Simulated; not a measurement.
Single-point calculation, with input and output: C$_{6}$H$_{6}$O$_{3}$

The run: single-point calculation of C$_{6}$H$_{6}$O$_{3}$, SMILES COC(=O)c1ccco1. Method and program: RKS wB97M-V/def2-SVP.

The geometry comes from this level: PBE0-D4/def2-TZVP.

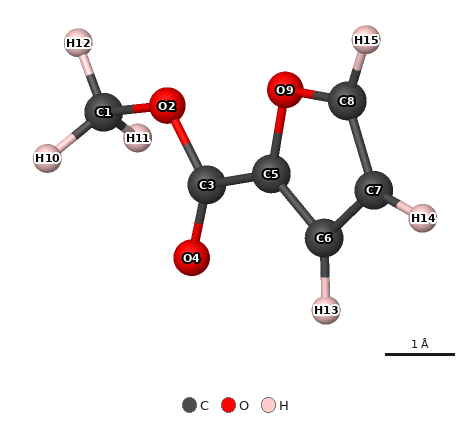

*The structure (ball-and-stick view, seen at a tilt; atoms are numbered from 1 in the order of the input).*

Bond lengths as drawn: C–C 1.36 to 1.46 Å, C–H 1.08 to 1.09 Å and C–O 1.21 to 1.42 Å.

The input
```yaml
crystal:
  periodic: [false, false, false]
  atoms:
    - {symbol: C, position_ang: [2.628503, -1.430169, -0.392440]}
    - {symbol: O, position_ang: [1.322741, -1.074947, 0.047704]}
    - {symbol: C, position_ang: [0.840635, 0.053803, -0.478195]}
    - {symbol: O, position_ang: [1.433537, 0.745885, -1.266799]}
    - {symbol: C, position_ang: [-0.499341, 0.368464, 0.007795]}
    - {symbol: C, position_ang: [-1.306897, 1.420976, -0.294904]}
    - {symbol: C, position_ang: [-2.494353, 1.235564, 0.456232]}
    - {symbol: C, position_ang: [-2.313839, 0.084955, 1.155652]}
    - {symbol: O, position_ang: [-1.111894, -0.452022, 0.895601]}
    - {symbol: H, position_ang: [3.347056, -0.651929, -0.131321]}
    - {symbol: H, position_ang: [2.643900, -1.573519, -1.473797]}
    - {symbol: H, position_ang: [2.869783, -2.359108, 0.118973]}
    - {symbol: H, position_ang: [-1.060813, 2.219712, -0.975346]}
    - {symbol: H, position_ang: [-3.366843, 1.868228, 0.477410]}
    - {symbol: H, position_ang: [-2.932174, -0.455894, 1.853426]}
basis:
  gaussian: {orbitals: def2-SVP}
hamiltonian: {xc: {name: wB97M-V}}
output: {orbitals: {seedname: orbitals}}
```

Command:
```bash
dft run in.yaml --threads 2 --pin off --events-out ev --progress --plain --max-ram 32768MiB --backend cpu
```

Log
```
Functional definition: wB97M-V
  name "wB97M-V"
  cite "Mardirossian & Head-Gordon, J. Chem. Phys. 144, 214110 (2016) doi:10.1063/1.4952647"
  cite "Becke, J. Chem. Phys. 107, 8554 (1997) doi:10.1063/1.475007"
  cite "Vydrov & Van Voorhis, J. Chem. Phys. 133, 244103 (2010) doi:10.1063/1.3521275"
  # Of w^i u^j: cxij and so on, Table III.
  parameter omega = 0.3/bohr
  parameter cx = 0.15
  parameter cx01 = 1.007
  parameter cx10 = 0.259
  parameter css00 = 0.443
  parameter css04 = -1.437
  parameter css10 = -4.535
  parameter css20 = -3.390
  parameter css43 = 4.278
  parameter cos00 = 1.000
  parameter cos10 = 1.358
  parameter cos20 = 2.924
  parameter cos21 = -8.812
  parameter cos60 = -1.390
  parameter cos61 = 9.142
  parameter b = 6.0
  parameter c = 0.01
  gx(w, u) = 1 - cx + cx01*u + cx10*w
  gss(w, u) = css00 + css04*u^4 + css10*w + css20*w^2 + css43*w^4*u^3
  gos(w, u) = cos00 + cos10*w + (cos20 + cos21*u)*w^2 + (cos60 + cos61*u)*w^6
  exchange = spin_sum(e_x_unif_sr(omega)*gx(b97_w, b97_u_x)) + cx*exact_x_sr(omega) + exact_x_lr(omega)
  correlation = spin_sum(e_c_pw_mod_same_spin*gss(b97_w, b97_u_same))
      + integral(e_c_pw_mod_opposite_spin*gos(b97_w_opposite, b97_u_opposite)) + vv10(b, c)
1725 factors; their error is unknown
366 factors; integrals over basis functions are off by at most 8.8e-6 eV
mean field evaluation 1: about -12441.1008 eV, gradient 5.3e1 eV
mean field evaluation 2: about -12441.0692 eV, gradient 5.8e1 eV
mean field evaluation 4: about -12446.7468 eV, gradient 3.6e0 eV
mean field evaluation 8: about -12446.7793 eV, gradient 8.7e-2 eV
mean field evaluation 16: about -12446.7384 eV, gradient 3.2e-4 eV
mean field -12446.73843171 eV, -457.4092006631 hartree, gradient 4.5e-5 eV, S^2 0.000000; 0 other end points of the search recorded, 0 dependent functions left out
reference -12446.73847786 eV, -457.4092023588 hartree; 33, 33 occupied and 123, 123 virtual orbitals, 1725 factors
Total energy: -12446.73847786 eV, -457.4092023588 hartree
```

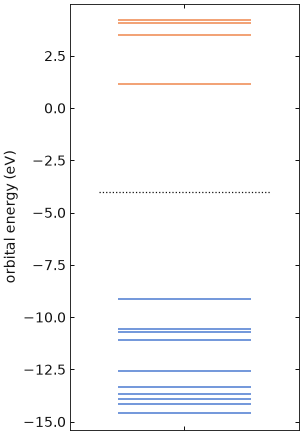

*Orbital energies near the frontier; the dotted line parts filled from empty levels, and levels within 0.02 eV of each other stand side by side.*

Highest filled −9.14 eV, lowest empty 1.14 eV, 10.28 eV apart.

Key numbers

| quantity | value |
| --- | --- |
| outcome | converged |
| total energy | −12446.7385 eV |
| SCF solution under orbital rotations | stable |
| HOMO | −9.14 eV |
| LUMO | 1.14 eV |
| hardware | 2 CPU threads, shared host |
| wall time | 11 s (CPU time 21 s) |
| peak memory | 0.63 GiB |

Hardware used: 2 threads of AMD EPYC 7R13. The machine was shared, and the program was a development build.
